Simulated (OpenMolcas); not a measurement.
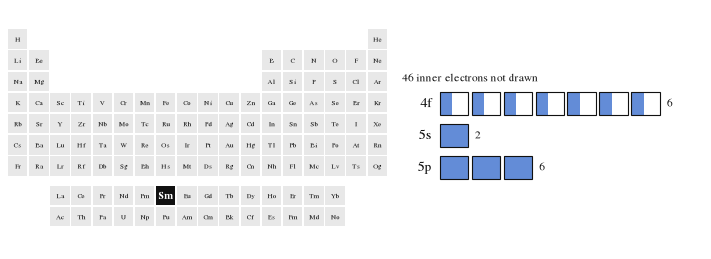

Left, the place of samarium in the periodic table; right, the outer shells of the leading configuration of the lowest level: a box for each of the 2l + 1 orbitals, shaded by the share of the shell that is filled, with the electron count at the right.

**Sm²⁺: multiconfigurational calculation (part 1 of 2)**

- system: Sm²⁺, among 6 point charges of −2 e at 2.72 Å, trigonal prism (D3h), axial distortion 1.09, whose field is part of the energies.
- method: state-averaged CASSCF, active space 6 electrons in the shell 4f, basis ANO-RCC-VTZP, DKH2 scalar Hamiltonian, spin-orbit coupling by RASSI with atomic mean-field integrals (OpenMolcas)

**The program's output (extracts)**
```
--- SEWARD ---
Basis set label: SM.ANO-RCC...8S7P5D3F2G1H.

      Electronic valence basis set:
      ------------------
      Associated Effective Charge  62.000000 au
      Associated Actual Charge     62.000000 au
      Nuclear Model: Point charge

      Shell  nPrim  nBasis  Cartesian Spherical Contaminant
         s      25       8        X
         p      22       7        X
         d      15       5                 X
         f      11       3                 X
         g       4       2                 X
         h       2       1                 X
                  Relativistic Douglas-Kroll-Hess integrals:
                    - DKH order of Hamiltonian: 2
                    - DKH order of Properties : 0
                  Atomic mean-field integrals
--- RASSCF ---
Wave function specifications:
      -----------------------------

      Number of closed shell electrons          54
      Number of electrons in active shells       6
      Max number of holes in RAS1 space          0
      Max nr of electrons in RAS3 space          0
      Number of inactive orbitals               27
      Number of active orbitals                  7
      Number of secondary orbitals              70
      Spin quantum number                      3.0
      State symmetry                             1
Orbital specifications:
      -----------------------

      Symmetry species                           1
                                                 a
      Frozen orbitals                            0
      Inactive orbitals                         27
      Active orbitals                            7
      RAS1 orbitals                              0
      RAS2 orbitals                              7
      RAS3 orbitals                              0
      Secondary orbitals                        70
      Deleted orbitals                           0
      Number of basis functions                104
      Number of CSFs                             7
      Number of root(s) required                 7
      Iter CI   SX   CI       RASSCF       Energy    max ROT     max BLB   max BLB  Level Ln srch  Step   QN
          iter iter root      energy       change     param      element    value   shift minimum  type update
 Nr of preliminary CI iterations:   1
      Total energies have been shifted. Add               -10000.00 au
        1   1   17    0  -422.54186727    0.00E+00   6.78E-02   24  37 1 -6.94E-02*  0.00   0.00    SX    NO
        2   1   15    0  -422.53296208    8.91E-03* -9.24E-02   27  43 1 -7.31E-02*  0.00   0.00    SX    NO
        3   1   18    0  -422.52307820    9.88E-03*  1.44E-01*  26  42 1  1.00E-01*  0.00   0.00    SX    NO
        4   1   13    0  -422.45979718    6.33E-02*  1.56E-01*  28  62 1  1.59E-01*  0.00   0.00    SX    NO
        5   1   18    0  -422.47241346   -1.26E-02*  9.40E-02   24  37 1 -1.85E-01*  0.00   0.50    SX   YES
        6   1   15    0  -422.54582931   -7.34E-02* -2.58E-02   28  62 1  3.42E-02*  0.00   0.82    QN   YES
        7   1   15    0  -422.55198023   -6.15E-03*  8.63E-03   28  62 1  1.47E-02*  0.00   1.24    QN   YES
        8   1   14    0  -422.55266642   -6.86E-04*  1.67E-03   15  37 1  3.40E-03*  0.00   0.85    QN   YES
        9   1   10    0  -422.55269212   -2.57E-05*  3.67E-04   15  37 1  2.36E-04*  0.00   0.97    QN   YES
       10   1    9    0  -422.55269236   -2.46E-07*  2.06E-04   29  70 1 -1.39E-04*  0.00   0.71    QN   YES
       11   1    8    0  -422.55269244   -7.61E-08* -2.34E-05   28  69 1 -1.49E-05   0.00   0.98    QN   YES
       12   1    7    0  -422.55269244   -8.66E-10  -5.35E-06   28  69 1  5.62E-06   0.00   0.81    QN   YES
      Convergence after 12 iterations
       13   1    7    0  -422.55269244   -1.56E-10  -5.35E-06   26  47 1 -1.49E-06   0.00   0.81    QN   YES
      Natural orbitals and occupation numbers for root  1
      sym 1:   1.000000   0.000000   1.000000   1.000000   1.000000   1.000000   1.000000
      Natural orbitals and occupation numbers for root  2
      sym 1:   1.000000   1.000000   1.000000   1.000000   1.000000   0.000000   1.000000
      Natural orbitals and occupation numbers for root  3
      sym 1:   1.000000   1.000000   1.000000   1.000000   0.000000   1.000000   1.000000
::    RASSCF root number  1 Total energy: -10422.55368194
::    RASSCF root number  2 Total energy: -10422.55368194
::    RASSCF root number  3 Total energy: -10422.55314235
::    RASSCF root number  4 Total energy: -10422.55314234
::    RASSCF root number  5 Total energy: -10422.55280430
::    RASSCF root number  6 Total energy: -10422.55128202
::    RASSCF root number  7 Total energy: -10422.55111217
--- RASSCF ---
Wave function specifications:
      -----------------------------

      Number of closed shell electrons          54
      Number of electrons in active shells       6
      Max number of holes in RAS1 space          0
      Max nr of electrons in RAS3 space          0
      Number of inactive orbitals               27
      Number of active orbitals                  7
      Number of secondary orbitals              70
      Spin quantum number                      2.0
      State symmetry                             1
Orbital specifications:
      -----------------------

      Symmetry species                           1
                                                 a
      Frozen orbitals                            0
      Inactive orbitals                         27
      Active orbitals                            7
      RAS1 orbitals                              0
      RAS2 orbitals                              7
      RAS3 orbitals                              0
      Secondary orbitals                        70
      Deleted orbitals                           0
      Number of basis functions                104
      Number of CSFs                           140
      Number of root(s) required               140
      Iter CI   SX   CI       RASSCF       Energy    max ROT     max BLB   max BLB  Level Ln srch  Step   QN
          iter iter root      energy       change     param      element    value   shift minimum  type update
 Nr of preliminary CI iterations:   1
        1   1    0    0-10422.35283104    0.00E+00   0.00E+00   28  62 1 -1.83E-02*  0.00   0.00    SX    NO
      Natural orbitals and occupation numbers for root  1
      sym 1:   0.956152   0.812551   0.821427   0.824030   0.821427   0.951863   0.812551
      Natural orbitals and occupation numbers for root  2
      sym 1:   0.928124   0.781856   0.823283   0.873787   0.777482   0.909975   0.905492
      Natural orbitals and occupation numbers for root  3
      sym 1:   0.915716   0.873945   0.779908   0.819147   0.781816   0.905375   0.924093
::    RASSCF root number  1 Total energy: -10422.45462209
::    RASSCF root number  2 Total energy: -10422.45426376
::    RASSCF root number  3 Total energy: -10422.45426375
::    RASSCF root number  4 Total energy: -10422.45401928
::    RASSCF root number  5 Total energy: -10422.45401928
::    RASSCF root number  6 Total energy: -10422.44095378
::    RASSCF root number  7 Total energy: -10422.44095378
::    RASSCF root number  8 Total energy: -10422.44045801
::    RASSCF root number  9 Total energy: -10422.44036503
::    RASSCF root number 10 Total energy: -10422.44036503
::    RASSCF root number 11 Total energy: -10422.44010249
::    RASSCF root number 12 Total energy: -10422.44010249
::    RASSCF root number 13 Total energy: -10422.43976001
::    RASSCF root number 14 Total energy: -10422.43967430
::    RASSCF root number 15 Total energy: -10422.43947656
::    RASSCF root number 16 Total energy: -10422.43947656
::    RASSCF root number 17 Total energy: -10422.43929608
::    RASSCF root number 18 Total energy: -10422.43929608
::    RASSCF root number 19 Total energy: -10422.43897151
::    RASSCF root number 20 Total energy: -10422.43897151
::    RASSCF root number 21 Total energy: -10422.43894362
::    RASSCF root number 22 Total energy: -10422.43894003
::    RASSCF root number 23 Total energy: -10422.43505478
::    RASSCF root number 24 Total energy: -10422.43505478
::    RASSCF root number 25 Total energy: -10422.43500120
::    RASSCF root number 26 Total energy: -10422.43488934
::    RASSCF root number 27 Total energy: -10422.43477546
::    RASSCF root number 28 Total energy: -10422.43477546
::    RASSCF root number 29 Total energy: -10422.43460262
::    RASSCF root number 30 Total energy: -10422.43390346
--- RASSCF ---
Wave function specifications:
      -----------------------------

      Number of closed shell electrons          54
      Number of electrons in active shells       6
      Max number of holes in RAS1 space          0
      Max nr of electrons in RAS3 space          0
      Number of inactive orbitals               27
      Number of active orbitals                  7
      Number of secondary orbitals              70
      Spin quantum number                      1.0
      State symmetry                             1
Orbital specifications:
      -----------------------

      Symmetry species                           1
                                                 a
      Frozen orbitals                            0
      Inactive orbitals                         27
      Active orbitals                            7
      RAS1 orbitals                              0
      RAS2 orbitals                              7
      RAS3 orbitals                              0
      Secondary orbitals                        70
      Deleted orbitals                           0
      Number of basis functions                104
      Number of CSFs                           588
      Number of root(s) required               162
      Iter CI   SX   CI       RASSCF       Energy    max ROT     max BLB   max BLB  Level Ln srch  Step   QN
          iter iter root      energy       change     param      element    value   shift minimum  type update
 Nr of preliminary CI iterations:   1
        1   1    0    0-10422.34658161    0.00E+00   0.00E+00   28  62 1 -2.02E-02*  0.00   0.00    SX    NO
      Natural orbitals and occupation numbers for root  1
      sym 1:   0.894621   0.839542   0.860860   0.843756   0.860860   0.843756   0.856605
      Natural orbitals and occupation numbers for root  2
      sym 1:   0.888653   0.840094   0.870816   0.836483   0.867947   0.850878   0.845130
      Natural orbitals and occupation numbers for root  3
      sym 1:   0.888637   0.840408   0.867711   0.850794   0.871050   0.836253   0.845147
::    RASSCF root number  1 Total energy: -10422.37096113
::    RASSCF root number  2 Total energy: -10422.37094384
::    RASSCF root number  3 Total energy: -10422.37094384
::    RASSCF root number  4 Total energy: -10422.36624386
::    RASSCF root number  5 Total energy: -10422.36624386
::    RASSCF root number  6 Total energy: -10422.36623640
::    RASSCF root number  7 Total energy: -10422.36623588
::    RASSCF root number  8 Total energy: -10422.36611764
::    RASSCF root number  9 Total energy: -10422.36611764
::    RASSCF root number 10 Total energy: -10422.36602687
::    RASSCF root number 11 Total energy: -10422.36602687
::    RASSCF root number 12 Total energy: -10422.36595352
::    RASSCF root number 13 Total energy: -10422.36595352
::    RASSCF root number 14 Total energy: -10422.36578730
::    RASSCF root number 15 Total energy: -10422.36576214
::    RASSCF root number 16 Total energy: -10422.36561096
::    RASSCF root number 17 Total energy: -10422.36561096
::    RASSCF root number 18 Total energy: -10422.36549238
::    RASSCF root number 19 Total energy: -10422.36549238
::    RASSCF root number 20 Total energy: -10422.36544789
::    RASSCF root number 21 Total energy: -10422.36532655
::    RASSCF root number 22 Total energy: -10422.36531445
::    RASSCF root number 23 Total energy: -10422.36531445
::    RASSCF root number 24 Total energy: -10422.36529093
::    RASSCF root number 25 Total energy: -10422.36529093
::    RASSCF root number 26 Total energy: -10422.36527968
::    RASSCF root number 27 Total energy: -10422.36246291
::    RASSCF root number 28 Total energy: -10422.36246288
::    RASSCF root number 29 Total energy: -10422.36219752
::    RASSCF root number 30 Total energy: -10422.36215787
--- RASSCF ---
Wave function specifications:
      -----------------------------

      Number of closed shell electrons          54
      Number of electrons in active shells       6
      Max number of holes in RAS1 space          0
      Max nr of electrons in RAS3 space          0
      Number of inactive orbitals               27
      Number of active orbitals                  7
      Number of secondary orbitals              70
      Spin quantum number                      0.0
      State symmetry                             1
Orbital specifications:
      -----------------------

      Symmetry species                           1
                                                 a
      Frozen orbitals                            0
      Inactive orbitals                         27
      Active orbitals                            7
      RAS1 orbitals                              0
      RAS2 orbitals                              7
      RAS3 orbitals                              0
      Secondary orbitals                        70
      Deleted orbitals                           0
      Number of basis functions                104
      Number of CSFs                           490
      Number of root(s) required               162
      Iter CI   SX   CI       RASSCF       Energy    max ROT     max BLB   max BLB  Level Ln srch  Step   QN
          iter iter root      energy       change     param      element    value   shift minimum  type update
 Nr of preliminary CI iterations:   1
        1   1    0    0-10422.29951099    0.00E+00   0.00E+00   28  62 1 -2.43E-02*  0.00   0.00    SX    NO
      Natural orbitals and occupation numbers for root  1
      sym 1:   0.885290   0.842380   0.868104   0.842380   0.868104   0.846090   0.847653
      Natural orbitals and occupation numbers for root  2
      sym 1:   1.029313   1.183964   0.653965   0.761943   0.653959   0.761943   0.954913
      Natural orbitals and occupation numbers for root  3
      sym 1:   1.024772   1.184130   0.653784   0.761856   0.653778   0.761856   0.959825
::    RASSCF root number  1 Total energy: -10422.33327545
::    RASSCF root number  2 Total energy: -10422.32984304
::    RASSCF root number  3 Total energy: -10422.32984255
::    RASSCF root number  4 Total energy: -10422.32984071
::    RASSCF root number  5 Total energy: -10422.32984071
::    RASSCF root number  6 Total energy: -10422.32971690
::    RASSCF root number  7 Total energy: -10422.32971690
::    RASSCF root number  8 Total energy: -10422.32971115
::    RASSCF root number  9 Total energy: -10422.32971115
::    RASSCF root number 10 Total energy: -10422.32948364
::    RASSCF root number 11 Total energy: -10422.32947456
::    RASSCF root number 12 Total energy: -10422.32947456
::    RASSCF root number 13 Total energy: -10422.32946174
::    RASSCF root number 14 Total energy: -10422.32916157
::    RASSCF root number 15 Total energy: -10422.32916157
::    RASSCF root number 16 Total energy: -10422.32915175
::    RASSCF root number 17 Total energy: -10422.32915174
::    RASSCF root number 18 Total energy: -10422.32883085
::    RASSCF root number 19 Total energy: -10422.32883084
::    RASSCF root number 20 Total energy: -10422.32860042
::    RASSCF root number 21 Total energy: -10422.32838253
::    RASSCF root number 22 Total energy: -10422.32821383
::    RASSCF root number 23 Total energy: -10422.32821383
::    RASSCF root number 24 Total energy: -10422.32805671
::    RASSCF root number 25 Total energy: -10422.32805671
::    RASSCF root number 26 Total energy: -10422.32800143
::    RASSCF root number 27 Total energy: -10422.32459814
::    RASSCF root number 28 Total energy: -10422.32459814
::    RASSCF root number 29 Total energy: -10422.32423126
::    RASSCF root number 30 Total energy: -10422.32416943
```

(Continued in part 2.) Outcome of the run: converged.

The OpenMolcas run behind this took 93 s of wall time on one thread (processor not recorded). Launch command: `OMP_NUM_THREADS=1 MOLCAS_MEM=2252 MOLCAS_PROJECT=a pymolcas a.inp > a.log`.
